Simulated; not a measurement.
**CH4Cl2FNOW: one molecule under many settings**

How do the results and run time of CH4Cl2FNOW respond when the settings are drawn wide?

Program: an electronic-structure code, Gaussian basis. Level of theory: the settings change from run to run. These are calculated values, not measurements.

### 1 The relaxed structure

An earlier PBE0-D4 in a triple-zeta def2 set relaxation fixed the geometry. W takes a core potential in def2 sets; no spin-orbit term is included.

SMILES `C[N]=[W]([OH])([F])([Cl])[Cl]`, 11 atoms, charge 0, spin multiplicity 1.

Atoms are counted from 1 here; the program's logs count them from 0.

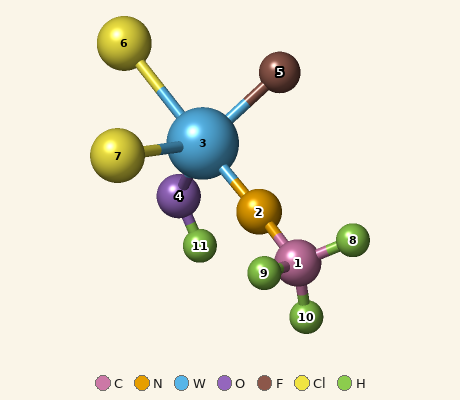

The structure; carbon pink, nitrogen amber, tungsten blue, oxygen purple, fluorine brown, chlorine yellow, hydrogen green; atoms are numbered from 1 in the order of the file.

### 2 B3LYP5/def2-mTZVP

Contents of in.yaml:

```yaml
crystal:
  periodic: [false, false, false]
  atoms:
    - {symbol: C, position_ang: [1.013897, -1.618806, -0.439159]}
    - {symbol: N, position_ang: [0.228060, -0.468003, -0.246917]}
    - {symbol: W, position_ang: [-0.458588, 1.103382, 0.036791]}
    - {symbol: O, position_ang: [-1.901932, 0.578756, 1.089910]}
    - {symbol: F, position_ang: [-0.791138, 1.433577, -1.759826]}
    - {symbol: Cl, position_ang: [-1.130998, 3.359165, 0.347508]}
    - {symbol: Cl, position_ang: [1.433486, 1.694141, 1.191186]}
    - {symbol: H, position_ang: [1.164217, -1.810529, -1.506391]}
    - {symbol: H, position_ang: [1.992592, -1.472697, 0.034064]}
    - {symbol: H, position_ang: [0.538080, -2.496017, 0.011493]}
    - {symbol: H, position_ang: [-2.022276, -0.359968, 1.261940]}
basis:
  gaussian: {orbitals: def2-mTZVP}
hamiltonian: {xc: {name: B3LYP5}}
```

On the command line:

```sh
dft run in.yaml --threads 2 --pin off --events-out ev --progress --plain --max-ram 32768MiB --backend cpu
```

Standard output:

```text
Functional definition: B3LYP5
  name "B3LYP5"
  cite "Stephens, Devlin, Chabalowski & Frisch, J. Phys. Chem. 98, 11623 (1994) doi:10.1021/j100096a001"
  cite "Becke, Phys. Rev. A 38, 3098 (1988) doi:10.1103/PhysRevA.38.3098"
  cite "Lee, Yang & Parr, Phys. Rev. B 37, 785 (1988) doi:10.1103/PhysRevB.37.785"
  cite "Vosko, Wilk & Nusair, Can. J. Phys. 58, 1200 (1980) doi:10.1139/p80-159"
  parameter a0 = 0.2
  parameter ax = 0.72
  parameter ac = 0.81
  exchange = (1 - a0 - ax)*slater_x + ax*b88_x + a0*exact_x
  correlation = (1 - ac)*vwn5_c + ac*lyp_c
1631 factors; their error is unknown
mean field evaluation 1: about -34205.9378 eV, gradient 1.1e2 eV
mean field evaluation 2: about -33985.2336 eV, gradient 3.3e2 eV
mean field evaluation 4: about -34226.2361 eV, gradient 3.5e1 eV
mean field evaluation 8: about -34228.3399 eV, gradient 6.2e-1 eV
mean field evaluation 16: about -34228.4387 eV, gradient 1.5e-3 eV
mean field -34228.43870248 eV, -1257.8719214471 hartree, gradient 4.6e-5 eV, S^2 0.000000; 0 other end points of the search recorded, 0 dependent functions left out
reference -34228.43901713 eV, -1257.8719330103 hartree; 41, 41 occupied and 132, 132 virtual orbitals, 1631 factors
Total energy: -34228.43901713 eV, -1257.8719330103 hartree
```

Wall time 5.5 s (2 threads of AMD EPYC 7R13, shared host).

### 3 PBE-QIDH/x2c-TZVPPall

in.yaml, as its differences from that of step 2:

```diff
@@ -15,3 +15,4 @@
 basis:
-  gaussian: {orbitals: def2-mTZVP}
-hamiltonian: {xc: {name: B3LYP5}}
+  gaussian: {orbitals: x2c-TZVPPall}
+hamiltonian: {xc: {name: PBE-QIDH}}
+output: {forces: true}
```

On the command line:

```sh
dft run in.yaml --threads 2 --pin off --events-out ev --progress --plain --max-ram 32768MiB --backend cuda --devices 0, --max-vram 18GiB
```

Standard output:

```text
Functional definition: PBE-QIDH
  name "PBE-QIDH"
  cite "Brémond, Sancho-García, Pérez-Jiménez & Adamo, J. Chem. Phys. 141, 031101 (2014) doi:10.1063/1.4890314"
  cite "Perdew, Burke & Ernzerhof, Phys. Rev. Lett. 77, 3865 (1996) doi:10.1103/PhysRevLett.77.3865"
  parameter a = 3^(-1/3)
  parameter c = 1/3
  exchange = (1 - a)*pbe_x + a*exact_x
  correlation = (1 - c)*pbe_c + c*(mp2_os + mp2_ss)
2438 factors; integrals over basis functions are off by at most 1.0e-3 eV
mean field evaluation 1: about -471732.4156 eV, gradient 8.5e1 eV
mean field evaluation 2: about -471732.4850 eV, gradient 8.5e1 eV
mean field evaluation 4: about -471744.6612 eV, gradient 1.8e1 eV
mean field evaluation 8: about -471745.1298 eV, gradient 7.7e-1 eV
mean field evaluation 16: about -471745.1370 eV, gradient 6.1e-3 eV
mean field -471745.13704460 eV, -17336.3140260506 hartree, gradient 2.4e-6 eV, S^2 0.000000; 0 other end points of the search recorded, 0 dependent functions left out
37 core orbitals not correlated: weight in the atoms' cores, before any rotation towards them, 1.000 or more for the frozen orbitals, at most 0.000 for the correlated occupied ones
reference -471745.13706465 eV, -17336.3140267873 hartree; 34, 34 occupied and 290, 290 virtual orbitals, 2438 factors
second order -60.28471622 eV of doubles, -0.00000000 eV of singles
the calculation of the forces begins
Total energy: -471765.23197006 eV, -17337.0525009402 hartree
Relativity: scalar
Atom 0 at     1.013897    -1.618806    -0.439159 Å, force     0.199078    -0.292400    -0.035812 eV/Å
Atom 1 at     0.228060    -0.468003    -0.246917 Å, force    -0.058336     0.224795     0.043040 eV/Å
Atom 2 at    -0.458588     1.103382     0.036791 Å, force    -0.210834     0.153728    -0.027339 eV/Å
Atom 3 at    -1.901932     0.578756     1.089910 Å, force     0.305623    -0.129653    -0.207036 eV/Å
Atom 4 at    -0.791138     1.433577    -1.759826 Å, force     0.093238    -0.121932     0.457983 eV/Å
Atom 5 at    -1.130998     3.359165     0.347508 Å, force     0.075110    -0.255613    -0.023942 eV/Å
Atom 6 at     1.433486     1.694141     1.191186 Å, force    -0.266603    -0.124937    -0.178229 eV/Å
Atom 7 at     1.164217    -1.810529    -1.506391 Å, force    -0.057326     0.072773     0.207270 eV/Å
Atom 8 at     1.992592    -1.472697     0.034064 Å, force    -0.208242     0.010750    -0.083734 eV/Å
Atom 9 at     0.538080    -2.496017     0.011493 Å, force     0.062292     0.197859    -0.082527 eV/Å
Atom 10 at    -2.022276    -0.359968     1.261940 Å, force     0.065998     0.264629    -0.069675 eV/Å
Dipole moment:     0.248216    -1.474985     0.014545 e Å
```

It took 15 s on 1 × H100 (card shared with other runs) with 2 threads of AMD EPYC 7R13, shared host; peak host memory 2.5 GiB.

Largest force 0.483 eV/Å, dipole 7.18 D.

### 4 PBE-QIDH/def2-mTZVP

Set apart from the defaults: density fitting with def2-universal-jkfit.

in.yaml, as its differences from that of step 3:

```diff
@@ -15,4 +15,3 @@
 basis:
-  gaussian: {orbitals: x2c-TZVPPall}
+  gaussian: {orbitals: def2-mTZVP, fitting: {mean_field: def2-universal-jkfit}}
 hamiltonian: {xc: {name: PBE-QIDH}}
-output: {forces: true}
```

On the command line:

```sh
dft run in.yaml --threads 2 --pin off --events-out ev --progress --plain --max-ram 32768MiB --backend cpu
```

Standard output:

```text
Functional definition: PBE-QIDH
  name "PBE-QIDH"
  cite "Brémond, Sancho-García, Pérez-Jiménez & Adamo, J. Chem. Phys. 141, 031101 (2014) doi:10.1063/1.4890314"
  cite "Perdew, Burke & Ernzerhof, Phys. Rev. Lett. 77, 3865 (1996) doi:10.1103/PhysRevLett.77.3865"
  parameter a = 3^(-1/3)
  parameter c = 1/3
  exchange = (1 - a)*pbe_x + a*exact_x
  correlation = (1 - c)*pbe_c + c*(mp2_os + mp2_ss)
861 factors; integrals over basis functions are off by at most 1.6e0 eV
mean field evaluation 1: about -34179.4356 eV, gradient 8.1e1 eV
mean field evaluation 2: about -34179.4346 eV, gradient 8.1e1 eV
mean field evaluation 4: about -34191.7156 eV, gradient 1.7e1 eV
mean field evaluation 8: about -34192.2259 eV, gradient 2.5e-1 eV
mean field evaluation 16: about -34192.2262 eV, gradient 1.3e-3 eV
mean field -34192.22618207 eV, -1256.5411358677 hartree, gradient 5.1e-6 eV, S^2 0.000000; 0 other end points of the search recorded, 0 dependent functions left out
14 core orbitals not correlated: weight in the atoms' cores, before any rotation towards them, 1.000 or more for the frozen orbitals, at most 0.000 for the correlated occupied ones
reference -34192.22619637 eV, -1256.5411363934 hartree; 27, 27 occupied and 132, 132 virtual orbitals, 861 factors
second order -43.28759960 eV of doubles, -0.00000000 eV of singles
Total energy: -34206.65539624 eV, -1257.0713997081 hartree
```

It took 9.6 s on 2 threads of AMD EPYC 7R13, shared host.

### 5 wB97X-V/def2-TZVPP

Options: a grid of angular degree 11, a point charge of 2.00 e beside it.

in.yaml, as its differences from that of step 4:

```diff
@@ -15,3 +15,4 @@
 basis:
-  gaussian: {orbitals: def2-mTZVP, fitting: {mean_field: def2-universal-jkfit}}
-hamiltonian: {xc: {name: PBE-QIDH}}
+  gaussian: {orbitals: def2-TZVPP, final_grid: {core_spheres: 5, valence_spheres: 4, degree: 11}, point_charges: [{charge: 2.00, position_ang: [5.741, 0.447, -0.082]}]}
+hamiltonian: {xc: {name: wB97X-V}}
+output: {forces: true}
```

On the command line:

```sh
dft run in.yaml --threads 2 --pin off --events-out ev --progress --plain --max-ram 32768MiB --backend cuda --devices 0, --max-vram 18GiB
```

Standard output:

```text
Functional definition: wB97X-V
  name "wB97X-V"
  cite "Mardirossian & Head-Gordon, Phys. Chem. Chem. Phys. 16, 9904 (2014) doi:10.1039/C3CP54374A"
  cite "Becke, J. Chem. Phys. 107, 8554 (1997) doi:10.1063/1.475007"
  cite "Vydrov & Van Voorhis, J. Chem. Phys. 133, 244103 (2010) doi:10.1063/1.3521275"
  parameter omega = 0.3/bohr
  parameter cx = 0.167
  parameter cx1 = 0.603
  parameter cx2 = 1.194
  parameter css0 = 0.556
  parameter css1 = -0.257
  parameter cos0 = 1.219
  parameter cos1 = -1.850
  parameter b = 6.0
  parameter c = 0.01
  exchange = spin_sum(e_x_unif_sr(omega)*poly(b97_u_x, 1 - cx, cx1, cx2)) + cx*exact_x_sr(omega) + exact_x_lr(omega)
  correlation = spin_sum(e_c_pw_same_spin*poly(b97_u_same, css0, css1))
      + integral(e_c_pw_opposite_spin*poly(b97_u_opposite, cos0, cos1)) + vv10(b, c)
1850 factors; their error is unknown
361 factors; integrals over basis functions are off by at most 1.9e-5 eV
mean field evaluation 1: about -34214.8819 eV, gradient 8.9e1 eV
mean field evaluation 2: about -34150.7499 eV, gradient 2.1e2 eV
mean field evaluation 4: about -34229.8810 eV, gradient 1.1e1 eV
mean field evaluation 8: about -34230.0552 eV, gradient 1.5e0 eV
mean field evaluation 16: about -34230.1052 eV, gradient 2.1e-3 eV
mean field -34230.10518219 eV, -1257.9331634469 hartree, gradient 6.3e-5 eV, S^2 0.000000; 0 other end points of the search recorded, 0 dependent functions left out
the calculation of the forces begins
reference -34230.10518010 eV, -1257.9331633701 hartree; 41, 41 occupied and 279, 279 virtual orbitals, 1850 factors
Total energy: -34230.10518010 eV, -1257.9331633701 hartree
Atom 0 at     1.013897    -1.618806    -0.439159 Å, force     0.001718    -0.428527    -0.224807 eV/Å
Atom 1 at     0.228060    -0.468003    -0.246917 Å, force    -0.121261     0.753704     0.103310 eV/Å
Atom 2 at    -0.458588     1.103382     0.036791 Å, force    -1.877192    -0.121198    -0.244231 eV/Å
Atom 3 at    -1.901932     0.578756     1.089910 Å, force     0.651022     0.287699    -0.515281 eV/Å
Atom 4 at    -0.791138     1.433577    -1.759826 Å, force     0.150540    -0.142262     0.417010 eV/Å
Atom 5 at    -1.130998     3.359165     0.347508 Å, force     0.360901    -0.438545    -0.045352 eV/Å
Atom 6 at     1.433486     1.694141     1.191186 Å, force     1.023247     0.124549     0.244540 eV/Å
Atom 7 at     1.164217    -1.810529    -1.506391 Å, force    -0.043492    -0.053280    -0.016884 eV/Å
Atom 8 at     1.992592    -1.472697     0.034064 Å, force     0.140766    -0.017155     0.142687 eV/Å
Atom 9 at     0.538080    -2.496017     0.011493 Å, force     0.106270     0.013653    -0.004070 eV/Å
Atom 10 at    -2.022276    -0.359968     1.261940 Å, force    -0.163987    -0.131073     0.052953 eV/Å
Dipole moment:    -0.557802    -1.227766    -0.003532 e Å
```

It took 12 s on 1 × H100 (card shared with other runs) with 2 threads of AMD EPYC 7R13, shared host; peak host memory 0.92 GiB.

Largest force 1.897 eV/Å, dipole 6.48 D.

### 6 LC-wPBE/def2-SVP

Set apart from the defaults: the search for lower states set to full.

in.yaml, as its differences from that of step 5:

```diff
@@ -15,4 +15,5 @@
 basis:
-  gaussian: {orbitals: def2-TZVPP, final_grid: {core_spheres: 5, valence_spheres: 4, degree: 11}, point_charges: [{charge: 2.00, position_ang: [5.741, 0.447, -0.082]}]}
-hamiltonian: {xc: {name: wB97X-V}}
+  gaussian: {orbitals: def2-SVP}
+hamiltonian: {xc: {name: LC-wPBE}}
+scf: {lower_state_search: full}
 output: {forces: true}
```

On the command line:

```sh
dft run in.yaml --threads 2 --pin off --events-out ev --progress --plain --max-ram 32768MiB --backend cpu
```

Standard output:

```text
Functional definition: LC-wPBE
  name "LC-wPBE"
  cite "Vydrov & Scuseria, J. Chem. Phys. 125, 234109 (2006) doi:10.1063/1.2409292"
  cite "Heyd & Scuseria, J. Chem. Phys. 120, 7274 (2004) doi:10.1063/1.1668634"
  cite "Ernzerhof & Perdew, J. Chem. Phys. 109, 3313 (1998) doi:10.1063/1.476928"
  cite "Perdew, Burke & Ernzerhof, Phys. Rev. Lett. 77, 3865 (1996) doi:10.1103/PhysRevLett.77.3865"
  parent pbe
  parameter omega = 0.4/bohr
  exchange = pbe_x_sr(omega) + exact_x_lr(omega)
  correlation = pbe_c
1550 factors; their error is unknown
453 factors; integrals over basis functions are off by at most 1.6e-5 eV
mean field evaluation 1: about -34194.7344 eV, gradient 8.1e1 eV
mean field evaluation 2: about -34149.1157 eV, gradient 1.8e2 eV
mean field evaluation 4: about -34207.8680 eV, gradient 9.8e0 eV
mean field evaluation 8: about -34208.0390 eV, gradient 2.7e-1 eV
mean field evaluation 16: about -34207.9541 eV, gradient 2.6e-3 eV
mean field evaluation 32: about -34207.9170 eV, gradient 5.9e0 eV
mean field evaluation 64: about -34207.9541 eV, gradient 5.8e-3 eV
mean field evaluation 96: about -34207.9541 eV, gradient 3.6e-5 eV
mean field -34207.95414162 eV, -1257.1191277203 hartree, gradient 3.2e-5 eV, S^2 0.000000; 3 other end points of the search recorded, 0 dependent functions left out
the calculation of the forces begins
reference -34207.95414163 eV, -1257.1191277207 hartree; 41, 41 occupied and 103, 103 virtual orbitals, 1550 factors
Total energy: -34207.95414163 eV, -1257.1191277207 hartree
Atom 0 at     1.013897    -1.618806    -0.439159 Å, force     0.076799    -0.124877    -0.028049 eV/Å
Atom 1 at     0.228060    -0.468003    -0.246917 Å, force    -0.490796     0.982077     0.231042 eV/Å
Atom 2 at    -0.458588     1.103382     0.036791 Å, force    -0.029956    -0.685139    -0.074314 eV/Å
Atom 3 at    -1.901932     0.578756     1.089910 Å, force     0.374427     0.146601    -0.259713 eV/Å
Atom 4 at    -0.791138     1.433577    -1.759826 Å, force     0.021961    -0.014668     0.067281 eV/Å
Atom 5 at    -1.130998     3.359165     0.347508 Å, force     0.020691     0.081794    -0.018466 eV/Å
Atom 6 at     1.433486     1.694141     1.191186 Å, force     0.036541    -0.010230     0.017220 eV/Å
Atom 7 at     1.164217    -1.810529    -1.506391 Å, force     0.031823    -0.034463    -0.199143 eV/Å
Atom 8 at     1.992592    -1.472697     0.034064 Å, force     0.164510     0.030571     0.079969 eV/Å
Atom 9 at     0.538080    -2.496017     0.011493 Å, force    -0.086518    -0.155676     0.083088 eV/Å
Atom 10 at    -2.022276    -0.359968     1.261940 Å, force    -0.119481    -0.215991     0.101086 eV/Å
Dipole moment:     0.203893    -1.485801    -0.007258 e Å
```

It took 11 s on 2 threads of AMD EPYC 7R13, shared host.

Largest force 1.122 eV/Å, dipole 7.20 D.

### 7 wB97X/def2-mTZVP

This run has density fitting with def2-universal-jkfit.

in.yaml, as its differences from that of step 6:

```diff
@@ -15,5 +15,4 @@
 basis:
-  gaussian: {orbitals: def2-SVP}
-hamiltonian: {xc: {name: LC-wPBE}}
-scf: {lower_state_search: full}
+  gaussian: {orbitals: def2-mTZVP, fitting: {mean_field: def2-universal-jkfit}}
+hamiltonian: {xc: {name: wB97X}}
 output: {forces: true}
```

Launched as before.

Standard output:

```text
Functional definition: wB97X
  name "wB97X"
  cite "Chai & Head-Gordon, J. Chem. Phys. 128, 084106 (2008) doi:10.1063/1.2834918"
  cite "Becke, J. Chem. Phys. 107, 8554 (1997) doi:10.1063/1.475007"
  parameter omega = 0.3/bohr
  parameter cx = 0.157706
  parameter cx1 = 0.726479
  parameter cx2 = 1.04760
  parameter cx3 = -5.70635
  parameter cx4 = 13.2794
  parameter css1 = -4.33879
  parameter css2 = 18.2308
  parameter css3 = -31.7430
  parameter css4 = 17.2901
  parameter cos1 = 2.37031
  parameter cos2 = -11.3995
  parameter cos3 = 6.58405
  parameter cos4 = -3.78132
  # The coefficients of nought are those of the uniform gas.
  exchange = spin_sum(e_x_unif_sr(omega)*poly(b97_u_x, 1 - cx, cx1, cx2, cx3, cx4)) + cx*exact_x_sr(omega)
      + exact_x_lr(omega)
  correlation = spin_sum(e_c_pw_same_spin*poly(b97_u_same, 1, css1, css2, css3, css4))
      + integral(e_c_pw_opposite_spin*poly(b97_u_opposite, 1, cos1, cos2, cos3, cos4))
861 factors; integrals over basis functions are off by at most 1.6e0 eV
861 factors; integrals over basis functions are off by at most 7.2e-6 eV
mean field evaluation 1: about -34217.2927 eV, gradient 9.2e1 eV
mean field evaluation 2: about -34151.8107 eV, gradient 2.2e2 eV
mean field evaluation 4: about -34233.0632 eV, gradient 1.2e1 eV
mean field evaluation 8: about -34233.3258 eV, gradient 1.2e-1 eV
mean field evaluation 16: about -34233.3359 eV, gradient 2.2e-3 eV
mean field -34233.33591070 eV, -1258.0518905297 hartree, gradient 5.7e-5 eV, S^2 0.000000; 0 other end points of the search recorded, 0 dependent functions left out
the calculation of the forces begins
reference -34233.33587239 eV, -1258.0518891220 hartree; 41, 41 occupied and 132, 132 virtual orbitals, 861 factors
Total energy: -34233.33587239 eV, -1258.0518891220 hartree
Atom 0 at     1.013897    -1.618806    -0.439159 Å, force     0.329269    -0.455318    -0.076752 eV/Å
Atom 1 at     0.228060    -0.468003    -0.246917 Å, force    -0.473941     0.718345     0.088859 eV/Å
Atom 2 at    -0.458588     1.103382     0.036791 Å, force     0.231449    -1.103538    -0.047209 eV/Å
Atom 3 at    -1.901932     0.578756     1.089910 Å, force    -0.154330     0.064550     0.095388 eV/Å
Atom 4 at    -0.791138     1.433577    -1.759826 Å, force    -0.087907     0.091123    -0.419596 eV/Å
Atom 5 at    -1.130998     3.359165     0.347508 Å, force    -0.178588     0.523031     0.055111 eV/Å
Atom 6 at     1.433486     1.694141     1.191186 Å, force     0.422441     0.139805     0.258109 eV/Å
Atom 7 at     1.164217    -1.810529    -1.506391 Å, force    -0.018641     0.033674     0.079590 eV/Å
Atom 8 at     1.992592    -1.472697     0.034064 Å, force    -0.072233     0.010599    -0.026479 eV/Å
Atom 9 at     0.538080    -2.496017     0.011493 Å, force     0.023817     0.080197    -0.026891 eV/Å
Atom 10 at    -2.022276    -0.359968     1.261940 Å, force    -0.021337    -0.102468     0.019869 eV/Å
Dipole moment:     0.216409    -1.489117     0.015184 e Å
```

Wall time 14 s (2 threads of AMD EPYC 7R13, shared host).

Largest force 1.129 eV/Å, dipole 7.23 D.

### 8 SVWN5/def2-SVPD

Set apart from the defaults: coordinates scaled by 1.12, the search for lower states set to light.

Contents of in.yaml:

```yaml
crystal:
  periodic: [false, false, false]
  atoms:
    - {symbol: C, position_ang: [1.135565, -1.813062, -0.491858]}
    - {symbol: N, position_ang: [0.255427, -0.524163, -0.276547]}
    - {symbol: W, position_ang: [-0.513618, 1.235788, 0.041205]}
    - {symbol: O, position_ang: [-2.130164, 0.648207, 1.220699]}
    - {symbol: F, position_ang: [-0.886074, 1.605606, -1.971005]}
    - {symbol: Cl, position_ang: [-1.266717, 3.762264, 0.389209]}
    - {symbol: Cl, position_ang: [1.605504, 1.897437, 1.334129]}
    - {symbol: H, position_ang: [1.303923, -2.027792, -1.687158]}
    - {symbol: H, position_ang: [2.231704, -1.649421, 0.038152]}
    - {symbol: H, position_ang: [0.602649, -2.795539, 0.012873]}
    - {symbol: H, position_ang: [-2.264949, -0.403165, 1.413373]}
basis:
  gaussian: {orbitals: def2-SVPD}
hamiltonian: {xc: {name: SVWN5}}
scf: {lower_state_search: light}
output: {forces: true}
```

Same command.

Standard output:

```text
Functional definition: SVWN5
  name "SVWN5"
  cite "Dirac, Proc. Camb. Phil. Soc. 26, 376 (1930) doi:10.1017/S0305004100016108"
  cite "Slater, Phys. Rev. 81, 385 (1951) doi:10.1103/PhysRev.81.385"
  cite "Vosko, Wilk & Nusair, Can. J. Phys. 58, 1200 (1980) doi:10.1139/p80-159"
  exchange = slater_x
  correlation = vwn5_c
1838 factors; their error is unknown
mean field evaluation 1: about -34050.6408 eV, gradient 1.1e2 eV
mean field evaluation 2: about -33613.2449 eV, gradient 3.6e2 eV
mean field evaluation 4: about -34056.3099 eV, gradient 1.0e2 eV
mean field evaluation 8: about -34079.6782 eV, gradient 8.2e0 eV
mean field evaluation 16: about -34079.7383 eV, gradient 2.7e-1 eV
mean field -34079.73842389 eV, -1252.4072870016 hartree, gradient 3.0e-5 eV, S^2 0.000000; 0 other end points of the search recorded, 0 dependent functions left out
the calculation of the forces begins
reference -34079.73848198 eV, -1252.4072891364 hartree; 41, 41 occupied and 166, 166 virtual orbitals, 1838 factors
Total energy: -34079.73848198 eV, -1252.4072891364 hartree
Atom 0 at     1.135565    -1.813062    -0.491858 Å, force    -0.545534     1.020326     0.206378 eV/Å
Atom 1 at     0.255427    -0.524163    -0.276547 Å, force    -0.111106     2.130182     0.453104 eV/Å
Atom 2 at    -0.513618     1.235788     0.041205 Å, force     0.073774    -3.316237    -0.813162 eV/Å
Atom 3 at    -2.130164     0.648207     1.220699 Å, force     2.738277    -1.765065    -1.712117 eV/Å
Atom 4 at    -0.886074     1.605606    -1.971005 Å, force     0.736493    -0.719842     4.005679 eV/Å
Atom 5 at    -1.266717     3.762264     0.389209 Å, force     0.818413    -2.652438    -0.324025 eV/Å
Atom 6 at     1.605504     1.897437     1.334129 Å, force    -2.442424    -0.728483    -1.466027 eV/Å
Atom 7 at     1.303923    -2.027792    -1.687158 Å, force    -0.499349     0.654606     2.598243 eV/Å
Atom 8 at     2.231704    -1.649421     0.038152 Å, force    -2.468326    -0.167823    -1.104123 eV/Å
Atom 9 at     0.602649    -2.795539     0.012873 Å, force     1.007134     2.306956    -1.056352 eV/Å
Atom 10 at    -2.264949    -0.403165     1.413373 Å, force     0.692647     3.237816    -0.787599 eV/Å
Dipole moment:     0.295568    -1.598543     0.061135 e Å
```

It took 4.1 s on 2 threads of AMD EPYC 7R13, shared host.

Largest force 4.136 eV/Å, dipole 7.81 D.

[end of part 1 of 2]
